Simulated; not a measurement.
**BN− (sextet): a spread of methods, bases and active spaces**

Aim: run BN− (sextet) at one geometry under a spread of methods, basis sets, frozen cores, active spaces and options, and see what each costs and gives.

The runs use an electronic-structure code, Gaussian basis; the settings change from run to run.

**1. What is computed**

The geometry is a PBE0/def2-TZVPD stationary point (not a proven minimum) of the parent state, kept for this charge and spin.

2 atoms, charge -1, spin multiplicity 6.

Atoms are counted from 1 here; the program's logs count them from 0.

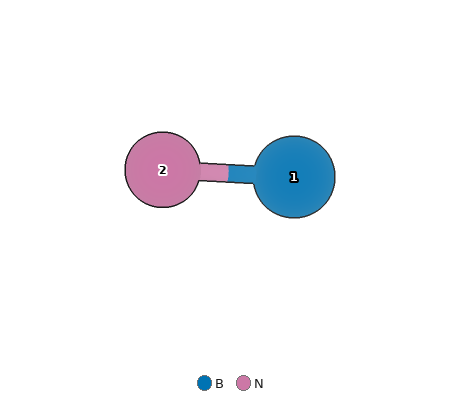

The structure; boron blue, nitrogen pink; atoms are numbered from 1 in the order of the file.

**2. MRCISD+Q(7,6)/cc-pVDZ**

in.yaml reads:

```yaml
crystal:
  periodic: [false, false, false]
  atoms:
    - {symbol: B, position_ang: [0.000000, 0.000000, 0.000000]}
    - {symbol: N, position_ang: [0.000000, 0.000000, 1.412300]}
basis:
  gaussian: {orbitals: cc-pVDZ, fitting: {mean_field: def2-universal-jkfit}}
total_charge: -1
magnetization: {spin_polarized: false, initial_magnetization: 5}
hamiltonian: {pseudopotentials: {relativity: scalar}}
correlation: {method: fic_mrcisd_q, electrons: all, active_space: {window: {electrons: 7, orbitals: 6}, states: [{multiplicity: 6, weights: [0.5, 1, 0.5, 1]}]}}
```

Launch:

```console
$ dft run in.yaml --threads 1 --pin off --events-out ev --progress --plain --max-ram 2393MiB
```

The program printed (excerpt; [...] marks lines left out):

```text
Functional definition: HF
  name "HF"
  cite "Fock, Z. Phys. 61, 126 (1930) doi:10.1007/BF01340294"
  parent pbe
[...]
152 factors; integrals over basis functions are off by at most 3.9e-2 eV
[...]
mean field -2146.74911125 eV, -78.8915747197 hartree, gradient 1.6e-6 eV, S^2 8.750000; 1 other end points of the search recorded, 0 dependent functions left out
reference -2146.74911125 eV, -78.8915747197 hartree; 9, 4 occupied and 19, 24 virtual orbitals, 152 factors
state -2146.26231100 eV, -78.8736851403 hartree
state -2144.02966926 eV, -78.7916370698 hartree
state -2143.95757200 eV, -78.7889875442 hartree
state -2139.43492584 eV, -78.6227833635 hartree
contracted CI cycle   1: correlation 0.00000000 eV, 0.0000000000 hartree, residual 2.01e1 eV
contracted CI cycle   2: correlation -4.47689060 eV, -0.1645226951 hartree, residual 2.88e0 eV
contracted CI cycle   3: correlation -4.59655439 eV, -0.1689202582 hartree, residual 5.83e-1 eV
contracted CI cycle   4: correlation -4.60242581 eV, -0.1691360290 hartree, residual 1.49e-1 eV
contracted CI cycle   5: correlation -4.60279108 eV, -0.1691494523 hartree, residual 3.72e-2 eV
contracted CI cycle   6: correlation -4.60280894 eV, -0.1691501086 hartree, residual 8.11e-3 eV
contracted CI cycle   7: correlation -4.60280994 eV, -0.1691501452 hartree, residual 2.14e-3 eV
contracted CI cycle   8: correlation -4.60281000 eV, -0.1691501476 hartree, residual 5.15e-4 eV
[...]
contracted CI cycle   4: correlation -4.58788890 eV, -0.1686018074 hartree, residual 1.42e-1 eV
contracted CI cycle   5: correlation -4.58822612 eV, -0.1686141999 hartree, residual 3.81e-2 eV
contracted CI cycle   6: correlation -4.58824895 eV, -0.1686150388 hartree, residual 1.00e-2 eV
contracted CI cycle   7: correlation -4.58825097 eV, -0.1686151131 hartree, residual 3.40e-3 eV
contracted CI cycle   8: correlation -4.58825119 eV, -0.1686151212 hartree, residual 1.19e-3 eV
state -2143.95757200 eV, -78.7889875442 hartree; corrected -2148.88297448 eV, -78.9699927469 hartree
contracted CI cycle   1: correlation 0.00000000 eV, 0.0000000000 hartree, residual 1.97e1 eV
contracted CI cycle   2: correlation -5.03672293 eV, -0.1850961538 hartree, residual 3.40e0 eV
contracted CI cycle   3: correlation -5.22660810 eV, -0.1920743049 hartree, residual 8.81e-1 eV
contracted CI cycle   4: correlation -5.24228910 eV, -0.1926505711 hartree, residual 2.89e-1 eV
contracted CI cycle   5: correlation -5.24382802 eV, -0.1927071252 hartree, residual 1.02e-1 eV
contracted CI cycle   6: correlation -5.24402444 eV, -0.1927143438 hartree, residual 3.55e-2 eV
contracted CI cycle   7: correlation -5.24405109 eV, -0.1927153230 hartree, residual 1.36e-2 eV
contracted CI cycle   8: correlation -5.24405417 eV, -0.1927154362 hartree, residual 4.13e-3 eV
contracted CI cycle   9: correlation -5.24405445 eV, -0.1927154466 hartree, residual 1.34e-3 eV
contracted CI cycle  10: correlation -5.24405448 eV, -0.1927154476 hartree, residual 3.91e-4 eV
state -2139.43492584 eV, -78.6227833635 hartree; corrected -2145.23550364 eV, -78.8359506661 hartree
Total energy: -2148.05205485 eV, -78.9394570137 hartree
Relativity: scalar
```

Wall time 6 s (1 thread of AMD EPYC, shared host).

From the report: 2 determinants; active occupations (of the averaged states) 1.33, 1.33, 1.17, 1.17, 1.00, 1.00.

**3. CCSD on ROHF/aug-cc-pVDZ**

in.yaml reads:

```yaml
crystal:
  periodic: [false, false, false]
  atoms:
    - {symbol: B, position_ang: [0.000000, 0.000000, 0.000000]}
    - {symbol: N, position_ang: [0.000000, 0.000000, 1.412300]}
basis:
  gaussian: {orbitals: aug-cc-pVDZ}
total_charge: -1
magnetization: {spin_polarized: false, initial_magnetization: 5}
correlation: {method: ccsd, electrons: outside_noble_gas}
scf: {lower_state_search: off}
```

Same command.

The program printed (excerpt; [...] marks lines left out):

```text
Functional definition: HF
  name "HF"
  cite "Fock, Z. Phys. 61, 126 (1930) doi:10.1007/BF01340294"
  parent pbe
[...]
460 factors; integrals over basis functions are off by at most 6.9e-4 eV
[...]
mean field -2146.60966331 eV, -78.8864501022 hartree, gradient 2.2e-6 eV, S^2 8.750000; 0 other end points of the search recorded, 0 dependent functions left out
2 core orbitals not correlated: weight in the atoms' cores, before any rotation towards them, 1.000 or more for the frozen orbitals, at most 0.000 for the correlated occupied ones
reference -2146.60966331 eV, -78.8864501022 hartree; 7, 2 occupied and 37, 42 virtual orbitals, 460 factors
second order -3.82871177 eV of doubles, -0.10758872 eV of singles
cycle   1  -4.44607571 eV  change   -5.1e-1 eV  update   6.6e-2
[...]
cycle  12  -4.66665071 eV  change   -9.3e-7 eV  update   1.0e-5
Total energy: -2151.27631401 eV, -79.0579463526 hartree
Checks for a lower state left out: stability, starts, cluster_reference, orbital_swaps, neighbouring_geometries, increment
```

Wall time 3.5 s (1 thread of AMD EPYC, shared host).

From the report: correlation -4.6667 eV; T1 0.032; largest double amplitude 0.11.

**4. CASSCF(7,7)/cc-pVDZ**

in.yaml reads:

```yaml
crystal:
  periodic: [false, false, false]
  atoms:
    - {symbol: B, position_ang: [0.000000, 0.000000, 0.000000]}
    - {symbol: N, position_ang: [0.000000, 0.000000, 1.412300]}
basis:
  gaussian: {orbitals: cc-pVDZ, fitting: {mean_field: def2-universal-jkfit}}
total_charge: -1
magnetization: {spin_polarized: false, initial_magnetization: 5}
correlation: {active_space: {window: {electrons: 7, orbitals: 7}}}
scf: {lower_state_search: light}
output: {forces: true}
```

The command is unchanged.

The program printed (excerpt; [...] marks lines left out):

```text
Functional definition: HF
  name "HF"
  cite "Fock, Z. Phys. 61, 126 (1930) doi:10.1007/BF01340294"
  parent pbe
[...]
152 factors; integrals over basis functions are off by at most 3.9e-2 eV
[...]
mean field -2145.82277010 eV, -78.8575323104 hartree, gradient 1.6e-6 eV, S^2 8.750000; 1 other end points of the search recorded, 0 dependent functions left out
reference -2145.82277010 eV, -78.8575323104 hartree; 9, 4 occupied and 19, 24 virtual orbitals, 152 factors
state -2146.26145040 eV, -78.8736535141 hartree
[...]
Total energy: -2146.26145040 eV, -78.8736535141 hartree
Atom 0 at     0.000000     0.000000     0.000000 Å, force     0.000000     0.000000    -9.056114 eV/Å
Atom 1 at     0.000000     0.000000     1.412300 Å, force    -0.000000    -0.000000     9.056114 eV/Å
Dipole moment:     0.000000    -0.000000     0.584766 e Å
```

It took 1.1 s on 1 thread of AMD EPYC, shared host.

From the report: 49 determinants; active occupations 1.99, 1.00, 1.00, 1.00, 1.00, 1.00, 0.01.

**5. BCCD(T) on UHF/aug-cc-pVDZ**

in.yaml reads:

```yaml
crystal:
  periodic: [false, false, false]
  atoms:
    - {symbol: B, position_ang: [0.000000, 0.000000, 0.000000]}
    - {symbol: N, position_ang: [0.000000, 0.000000, 1.412300]}
basis:
  gaussian: {orbitals: aug-cc-pVDZ}
total_charge: -1
magnetization: {spin_polarized: true, initial_magnetization: 5}
correlation: {method: bccd_t, electrons: outside_noble_gas}
```

The command is unchanged.

The program printed (excerpt; [...] marks lines left out):

```text
Functional definition: HF
  name "HF"
  cite "Fock, Z. Phys. 61, 126 (1930) doi:10.1007/BF01340294"
  parent pbe
[...]
460 factors; integrals over basis functions are off by at most 6.9e-4 eV
[...]
mean field -2146.78037129 eV, -78.8927235048 hartree, gradient 1.6e-6 eV, S^2 8.763262; 19 other end points of the search recorded, 0 dependent functions left out
determinant -2146.78037129 eV, -78.8927235048 hartree, with singles and doubles -2151.27970205 eV, -79.0580708606 hartree
determinant -2146.00796266 eV, -78.8643380112 hartree, with singles and doubles -2150.29193260 eV, -79.0217710030 hartree
determinant -2145.87413537 eV, -78.8594199490 hartree, with singles and doubles -2150.01152017 eV, -79.0114660360 hartree
determinant -2145.78003598 eV, -78.8559618605 hartree, with singles and doubles -2149.92670963 eV, -79.0083493061 hartree
[...]
determinant -2143.88126562 eV, -78.7861833365 hartree, with singles and doubles -2148.11620164 eV, -78.9418143650 hartree
determinant -2143.84864951 eV, -78.7849847167 hartree, with singles and doubles -2148.15698459 eV, -78.9433131105 hartree
determinant -2143.63307701 eV, -78.7770625736 hartree, with singles and doubles -2147.97367657 eV, -78.9365766651 hartree
determinant -2143.35554202 eV, -78.7668633508 hartree, with singles and doubles -2147.53729206 eV, -78.9205398302 hartree
2 core orbitals not correlated: weight in the atoms' cores, before any rotation towards them, 1.000 or more for the frozen orbitals, at most 0.000 for the correlated occupied ones
reference -2146.78037129 eV, -78.8927235048 hartree; 7, 2 occupied and 37, 42 virtual orbitals, 460 factors
second order -3.76119843 eV of doubles, -0.00000000 eV of singles
cycle   1  -4.48938026 eV  change    1.0e-2 eV  update   1.3e-2
[...]
cycle  10  -4.48773749 eV  change   -1.5e-6 eV  update   5.7e-6
perturbative correction -0.14267044 eV, -0.0052430420 hartree
Total energy: -2151.41077921 eV, -79.0628878575 hartree
```

It took 43 s on 1 thread of AMD EPYC, shared host.

From the report: ⟨S²⟩ of the determinant 8.763 (pure sextet: 8.75); correlation -4.6304 eV; largest double amplitude 0.11.

**6. CCSDT(Q) on UHF/6-31G**

in.yaml reads:

```yaml
crystal:
  periodic: [false, false, false]
  atoms:
    - {symbol: B, position_ang: [0.000000, 0.000000, 0.000000]}
    - {symbol: N, position_ang: [0.000000, 0.000000, 1.412300]}
basis:
  gaussian: {orbitals: 6-31G}
total_charge: -1
magnetization: {spin_polarized: true, initial_magnetization: 5}
correlation: {method: ccsdt_q, electrons: outside_noble_gas}
accuracy: high
output: {forces: true}
```

Same command.

The program printed (excerpt; [...] marks lines left out):

```text
Functional definition: HF
  name "HF"
  cite "Fock, Z. Phys. 61, 126 (1930) doi:10.1007/BF01340294"
  parent pbe
[...]
419 factors; integrals over basis functions are off by at most 3.6e-9 eV
[...]
mean field -2144.83702137 eV, -78.8213067124 hartree, gradient 2.2e-8 eV, S^2 8.757850; 2 other end points of the search recorded, 0 dependent functions left out
determinant -2144.83702137 eV, -78.8213067124 hartree, with singles and doubles -2146.97565328 eV, -78.8998999857 hartree
determinant -2142.61484303 eV, -78.7396431649 hartree, with singles and doubles -2144.79010584 eV, -78.8195825988 hartree
2 core orbitals not correlated: weight in the atoms' cores, before any rotation towards them, 1.000 or more for the frozen orbitals, at most 0.000 for the correlated occupied ones
reference -2144.83702137 eV, -78.8213067124 hartree; 7, 2 occupied and 9, 14 virtual orbitals, 419 factors
second order -1.71504156 eV of doubles, -0.00000000 eV of singles
cycle   1  -2.00043694 eV  change   -2.9e-1 eV  update   3.9e-2
[...]
cycle  24  -2.16522750 eV  change   5.0e-10 eV  update  6.3e-10
perturbative correction -0.00221684 eV, -0.0000814674 hartree
[...]
Total energy: -2147.00446570 eV, -78.9009588227 hartree
Atom 0 at     0.000000     0.000000     0.000000 Å, force     0.000000    -0.000000   -10.081420 eV/Å
Atom 1 at     0.000000     0.000000     1.412300 Å, force    -0.000000     0.000000    10.081420 eV/Å
Dipole moment:    -0.000000    -0.000000     0.429175 e Å
```

It took 23 s on 1 thread of AMD EPYC, shared host.

From the report: ⟨S²⟩ of the determinant 8.758 (pure sextet: 8.75); correlation -2.1674 eV; T1 0.008; largest double amplitude 0.04.

**7. CASSCF(9,7)/STO-3G**

in.yaml reads:

```yaml
crystal:
  periodic: [false, false, false]
  atoms:
    - {symbol: B, position_ang: [0.000000, 0.000000, 0.000000]}
    - {symbol: N, position_ang: [0.000000, 0.000000, 1.412300]}
basis:
  gaussian: {orbitals: STO-3G, point_charges: [{charge: 1.00, position_ang: [4.779, 0.628, -0.237]}]}
total_charge: -1
magnetization: {spin_polarized: false, initial_magnetization: 5}
correlation: {active_space: {window: {electrons: 9, orbitals: 7}, states: [{multiplicity: 6, weights: [0.5, 1, 1, 1]}], root: 2}}
output: {forces: true}
```

Launched as before.

The program printed (excerpt; [...] marks lines left out):

```text
Functional definition: HF
  name "HF"
  cite "Fock, Z. Phys. 61, 126 (1930) doi:10.1007/BF01340294"
  parent pbe
[...]
149 factors; integrals over basis functions are off by at most 3.7e-8 eV
[...]
mean field -2114.66711059 eV, -77.7125829413 hartree, gradient 2.0e-6 eV, S^2 8.750000; 1 other end points of the search recorded, 0 dependent functions left out
reference -2114.66711059 eV, -77.7125829413 hartree; 9, 4 occupied and 1, 6 virtual orbitals, 149 factors
state -2114.54989080 eV, -77.7082751936 hartree
state -2112.20149406 eV, -77.6219732052 hartree
state -2112.16550632 eV, -77.6206506801 hartree
state -2104.82691563 eV, -77.3509624463 hartree
[...]
Total energy: -2112.16550632 eV, -77.6206506801 hartree
Atom 0 at     0.000000     0.000000     0.000000 Å, force     0.434678     0.057120    -9.113907 eV/Å
Atom 1 at     0.000000     0.000000     1.412300 Å, force     0.144124     0.018939     9.042611 eV/Å
Dipole moment:    -0.014214    -0.001868     0.405524 e Å
```

Run time: 0.86 s. Hardware: 1 thread of AMD EPYC, shared host.

From the report: 21 determinants; active occupations (of the averaged states) 2.00, 1.29, 1.29, 1.29, 1.15, 1.00, 1.00.

**8. BCCD/6-31G**

in.yaml reads:

```yaml
crystal:
  periodic: [false, false, false]
  atoms:
    - {symbol: B, position_ang: [0.000000, 0.000000, 0.000000]}
    - {symbol: N, position_ang: [0.000000, 0.000000, 1.412300]}
basis:
  gaussian: {orbitals: 6-31G}
total_charge: -1
magnetization: {spin_polarized: true, initial_magnetization: 5}
hamiltonian: {xc: {name: PBE}}
correlation: {method: bccd, electrons: outside_noble_gas}
scf: {lower_state_search: off}
output: {forces: true}
```

Launched as before.

The program printed (excerpt; [...] marks lines left out):

```text
Functional definition: PBE
  name "PBE"
  cite "Perdew, Burke & Ernzerhof, Phys. Rev. Lett. 77, 3865 (1996) doi:10.1103/PhysRevLett.77.3865"
  parent pbe
[...]
258 factors; integrals over basis functions are off by at most 1.2e-4 eV
[...]
mean field -2151.78711566 eV, -79.0767179667 hartree, gradient 2.6e-6 eV, S^2 8.752519; 0 other end points of the search recorded, 0 dependent functions left out
2 core orbitals not correlated: weight in the atoms' cores, before any rotation towards them, 1.000 or more for the frozen orbitals, at most 0.000 for the correlated occupied ones
reference -2144.65002145 eV, -78.8144345925 hartree; 7, 2 occupied and 9, 14 virtual orbitals, 258 factors
second order -1.78506774 eV of doubles, -0.09524059 eV of singles
cycle   1  -2.15755818 eV  change   -2.8e-1 eV  update   3.7e-2
[...]
cycle  12  -2.28204196 eV  change   -5.6e-7 eV  update   7.3e-7
[...]
Total energy: -2146.93206342 eV, -78.8982980878 hartree
Atom 0 at     0.000000     0.000000     0.000000 Å, force    -0.000000    -0.000000   -10.034524 eV/Å
Atom 1 at     0.000000     0.000000     1.412300 Å, force     0.000000     0.000000    10.034524 eV/Å
Dipole moment:     0.000000     0.000000     0.426089 e Å
Checks for a lower state left out: starts, cluster_reference, orbital_swaps, neighbouring_geometries, increment
```

Run time: 3.9 s. Hardware: 1 thread of AMD EPYC, shared host.

From the report: ⟨S²⟩ of the determinant 8.753 (pure sextet: 8.75); correlation -2.2820 eV; largest double amplitude 0.04.

**9. CCSD on ROHF/pcseg-2**

in.yaml reads:

```yaml
crystal:
  periodic: [false, false, false]
  atoms:
    - {symbol: B, position_ang: [0.000000, 0.000000, 0.000000]}
    - {symbol: N, position_ang: [0.000000, 0.000000, 1.412300]}
basis:
  gaussian: {orbitals: pcseg-2}
total_charge: -1
magnetization: {spin_polarized: false, initial_magnetization: 5}
correlation: {method: ccsd, electrons: valence}
```

The command is unchanged.

The program printed (excerpt; [...] marks lines left out):

```text
Functional definition: HF
  name "HF"
  cite "Fock, Z. Phys. 61, 126 (1930) doi:10.1007/BF01340294"
  parent pbe
[...]
370 factors; integrals over basis functions are off by at most 1.0e-3 eV
[...]
mean field -2146.72567849 eV, -78.8907135816 hartree, gradient 7.8e-6 eV, S^2 8.750000; 4 other end points of the search recorded, 0 dependent functions left out
[...]
determinant -2146.72567849 eV, -78.8907135816 hartree, with singles and doubles -2152.05611044 eV, -79.0866033428 hartree
determinant -2144.42575259 eV, -78.8061928638 hartree, with singles and doubles -2149.82981950 eV, -79.0047886595 hartree
determinant -2144.22119346 eV, -78.7986754542 hartree, with singles and doubles -2149.53451774 eV, -78.9939365202 hartree
2 core orbitals not correlated: weight in the atoms' cores, before any rotation towards them, 1.000 or more for the frozen orbitals, at most 0.000 for the correlated occupied ones
reference -2146.72567849 eV, -78.8907135816 hartree; 7, 2 occupied and 51, 56 virtual orbitals, 370 factors
second order -4.55129295 eV of doubles, -0.11798352 eV of singles
cycle   1  -5.28719484 eV  change   -4.6e-1 eV  update   1.8e-2
[...]
cycle   9  -5.30691602 eV  change   -2.3e-6 eV  update   1.1e-5
Total energy: -2152.03259451 eV, -79.0857391482 hartree
```

Run time: 12 s. Hardware: 1 thread of AMD EPYC, shared host.

From the report: correlation -5.3069 eV; T1 0.019; largest double amplitude 0.07.

**10. BCCD on ROHF/6-31G***

in.yaml, as its differences from that of step 9:

```diff
@@ -6,5 +6,5 @@
 basis:
-  gaussian: {orbitals: pcseg-2}
+  gaussian: {orbitals: "6-31G*"}
 total_charge: -1
 magnetization: {spin_polarized: false, initial_magnetization: 5}
-correlation: {method: ccsd, electrons: valence}
+correlation: {method: bccd, electrons: outside_noble_gas, diis_vectors: 4}
```

The command is unchanged.

The program printed (excerpt; [...] marks lines left out):

```text
Functional definition: HF
  name "HF"
  cite "Fock, Z. Phys. 61, 126 (1930) doi:10.1007/BF01340294"
  parent pbe
[...]
277 factors; integrals over basis functions are off by at most 1.2e-3 eV
[...]
mean field -2145.23536098 eV, -78.8359454232 hartree, gradient 4.0e-6 eV, S^2 8.750000; 2 other end points of the search recorded, 0 dependent functions left out
[...]
determinant -2145.23536098 eV, -78.8359454232 hartree, with singles and doubles -2149.42770352 eV, -78.9900111700 hartree
determinant -2142.89119930 eV, -78.7497990706 hartree, with singles and doubles -2147.08827880 eV, -78.9040388973 hartree
2 core orbitals not correlated: weight in the atoms' cores, before any rotation towards them, 1.000 or more for the frozen orbitals, at most 0.000 for the correlated occupied ones
reference -2145.23536098 eV, -78.8359454232 hartree; 7, 2 occupied and 21, 26 virtual orbitals, 277 factors
second order -3.47513612 eV of doubles, -0.10779777 eV of singles
cycle   1  -4.19246561 eV  change   -1.2e-4 eV  update   3.1e-3
[...]
cycle   7  -4.19095967 eV  change   -2.3e-6 eV  update   6.2e-6
Total energy: -2149.42632065 eV, -78.9899603504 hartree
```

Wall time 3.9 s (1 thread of AMD EPYC, shared host).

From the report: correlation -4.1910 eV; largest double amplitude 0.04.

**11. The runs in one table**

Where basis and cores are those of an earlier UCCSDT(Q)/aug-cc-pVDZ run (-2151.4539 eV), and the state is the same kind, the miss against it is given.

```tsv
level	correlated	functions	energy (eV)	from UCCSDT(Q) (meV)	time
MRCISD+Q(7,6)/cc-pVDZ (mean of several states, relativity set)	all	28	-2148.0521		6 s
CCSD on ROHF/aug-cc-pVDZ	outside noble gas	46	-2151.2763	177.6	3.5 s
CASSCF(7,7)/cc-pVDZ		28	-2146.2615		1.1 s
BCCD(T) on UHF/aug-cc-pVDZ	outside noble gas	46	-2151.4108	43.1	43 s
CCSDT(Q) on UHF/6-31G	outside noble gas	18	-2147.0045		23 s
CASSCF(9,7)/STO-3G (excited root 2 of an average, beside a point charge)		10	-2112.1655		0.86 s
BCCD/6-31G (on PBE orbitals)	outside noble gas	18	-2146.9321		3.9 s
CCSD on ROHF/pcseg-2	valence	60	-2152.0326		12 s
BCCD on ROHF/6-31G*	outside noble gas	30	-2149.4263		3.9 s
```

**12. Results**

| quantity | value |
| --- | --- |
| runs | 9 |
| quickest | CASSCF(9,7)/STO-3G (excited root 2 of an average, beside a point charge), 0.86 s |
| slowest | BCCD(T) on UHF/aug-cc-pVDZ, 43 s |

What this shows: Total energies in different bases, with other cores or another treatment of relativity can't be set against each other. BCCD(T) on UHF/aug-cc-pVDZ took 50 times as long as CASSCF(9,7)/STO-3G (excited root 2 of an average, beside a point charge); the jobs differ in more than the method. Among the correlated runs with a miss given, it spans +43 to +178 meV.
